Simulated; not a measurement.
# SnP₂O₇: crystal structure

SnP₂O₇ (space group P1̄, No. 2), a = 5.099 Å, b = 6.808 Å, c = 8.485 Å, α = 68.2°, β = 89.2° and γ = 89.1°. This is the relaxed structure, by PBEsol.

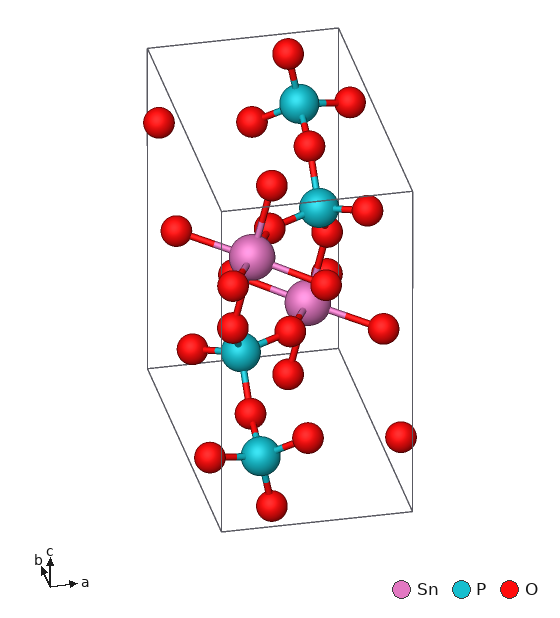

The frame is the conventional cell. Atoms beyond the cell are drawn where they complete the neighbours of those inside.

## Read from the plot

1. By how many O atoms is Sn surrounded, and in which shape?
2. By how many O atoms is P surrounded, and in which shape?

## Answers

1. Six O, at the corners of an octahedron, 2.03–2.04 Å away.
2. Four O, at the corners of a tetrahedron, 1.51–1.60 Å away.

The run says nothing on whether this crystal structure is the stable one.

The run (cell relaxation, PBEsol, SnP2O7, 20 atoms, k-mesh 5×4×4, cutoff 420 eV) took 3.1 min on 4 threads of Arm Neoverse V2, shared host.
